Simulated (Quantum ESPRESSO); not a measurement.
Consider RbHO (P2_1/m).

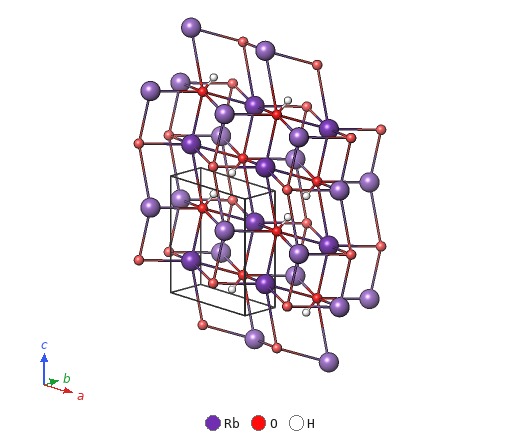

The structure (rubidium purple, oxygen red, hydrogen white). 2×1×2 cells are drawn. Some periodic images of atoms are drawn too.

```cif
data_structure
_symmetry_space_group_name_H-M 'P 1'
_symmetry_Int_Tables_number 1
_cell_length_a 4.1724
_cell_length_b 4.1562
_cell_length_c 5.9525
_cell_angle_alpha 90.000
_cell_angle_beta 104.155
_cell_angle_gamma 90.000
_cell_volume 100.09
loop_
_atom_site_label
_atom_site_type_symbol
_atom_site_fract_x
_atom_site_fract_y
_atom_site_fract_z
_atom_site_occupancy
Rb1 Rb 0.82666 0.75000 0.71172 1
Rb2 Rb 0.17334 0.25000 0.28828 1
O3 O 0.67096 0.75000 0.23011 1
O4 O 0.32904 0.25000 0.76989 1
H5 H 0.52215 0.75000 0.07765 1
H6 H 0.47785 0.25000 0.92235 1
```

Absorber: atom 3, with 1 H at 0.97 Å, 1 Rb at 2.78 Å, 4 Rb at 2.91 to 3.02 Å and 1 Rb at 3.31 Å (7-fold, site symmetry m). Method: Quantum ESPRESSO XSpectra, PBEsol, full core hole (charged cell), 12-atom cell with 5.9 Å between holes, 4×4×4 k points, dipole transitions, Lorentzian half width 0.3 eV up to 4 eV, rising linearly to 2.5 eV at 25 eV (counted from xe0, 1.2 eV below the zero used here).

Q: What does the O K edge look like?

Main maxima up to 24 eV above the zero (height): 1.2 eV (2.14), 3.2 eV (1.56), 5.7 eV (1.40) and 15.6 eV (0.92). A K edge sees empty p states on the absorber. The total-energy difference plus the lowest empty eigenvalue puts the zero at 536.83 eV. One term is added: -8.91 eV, since the hole is spin-paired here and a spin-polarised one costs that much less in the free atom (computed apart). The photon energy is then 527.92 eV. The functional and the charged cell's background leave an error in such absolute values: in the free atom PBEsol prices this hole 2.1 eV below PBE (computed apart), and PBE is itself good to a few eV.

The O K spectrum (energy from the lowest empty level; intensity scaled to a mean of 1 over the first 20 eV; the points at xe0, where the cut of filled states can leave a spike, are interpolated; polarised curves are means over the symmetry-equivalent atoms):

```tsv
E (eV)	isotropic	ε ∥ x	ε ∥ y	ε ∥ z
-2.0	0.05	0.04	0.02	0.09
-0.5	0.14	0.10	0.04	0.29
1.0	1.82	1.02	0.15	4.27
2.5	1.48	1.25	1.23	1.95
4.0	1.26	1.14	1.14	1.49
5.5	1.35	1.34	1.11	1.60
7.0	1.12	1.02	0.99	1.36
8.5	1.07	1.03	0.66	1.52
10.0	0.83	0.75	0.60	1.13
11.5	0.80	0.69	0.76	0.96
13.0	0.81	0.74	0.77	0.93
14.5	0.88	0.85	0.83	0.95
16.0	0.91	0.90	0.83	0.99
17.5	0.81	0.78	0.74	0.92
19.0	0.75	0.72	0.70	0.83
20.5	0.73	0.70	0.71	0.77
22.0	0.73	0.71	0.73	0.74
23.5	0.72	0.72	0.73	0.70
25.0	0.69	0.70	0.71	0.68
26.5	0.67	0.67	0.67	0.66
28.0	0.64	0.65	0.63	0.63
29.5	0.61	0.62	0.60	0.60
31.0	0.58	0.60	0.57	0.58
```

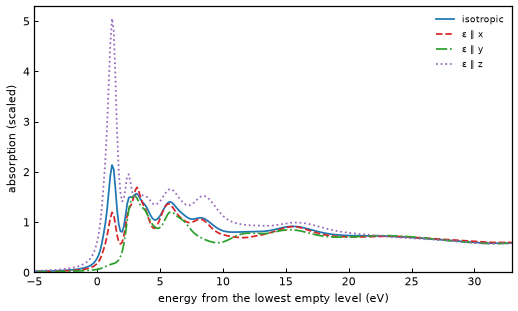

The O K edge.

The holes are only 5.9 Å apart, so the shape is probably not converged with cell size; no larger cell was run here. Lifetime broadening is put in by hand, and intensities beyond about 20 eV depend on it and on the partial waves; weight that the partial waves miss at high energy is lost. The structure is a computed Materials Project entry and may be a hypothetical form.

Wall times of the underlying runs (PBEsol, RbHO, cutoff 50 Ry), on shared hosts:

| program | run | atoms | k-mesh | core hole | hardware | wall time |
| --- | --- | --- | --- | --- | --- | --- |
| Quantum ESPRESSO's pw.x | SCF | 6 | 7×7×5 | – | 4 MPI ranks of Intel Xeon Platinum 8259CL at 2.50GHz (Skylake/Cascade Lake) | 52 s |
| Quantum ESPRESSO's pw.x | SCF | 12 | 3×3×3 | FCH | 4 MPI ranks of Intel Xeon Platinum 8259CL at 2.50GHz (Skylake/Cascade Lake) | 53 s |
| Quantum ESPRESSO's xspectra.x | a stored spectrum broadened anew | 12 | 4×4×4 | FCH | 1 thread of Intel Xeon Platinum 8259CL at 2.50GHz (Skylake/Cascade Lake) | 4.7 s |

Each time is that of one step. Some steps read the files of earlier runs, which need not all be listed here.

[Banner, clock and machine lines of the logs are left out without a mark of their own.]

[Logs are printed without paths, hosts, clocks, repeated set-up lines and the standing remarks that a program may print on its own settings, such as how far it seeks lower states.]

[Hosts, paths, dates, database ids (printed as entryN), source tags and the programs' standing remarks are cut or masked in the printed files.]

[Lists of maxima count a maximum above −3 eV only where it reaches 4 % of the highest in the window and stands out from its surroundings by 2 % of it (1.5 % where it reaches 55 %); shoulders and weaker maxima are passed over, and of the rest the first, up to two pre-edge ones and the few strongest are named.]

[This study's Quantum ESPRESSO runs used version 7.5.]
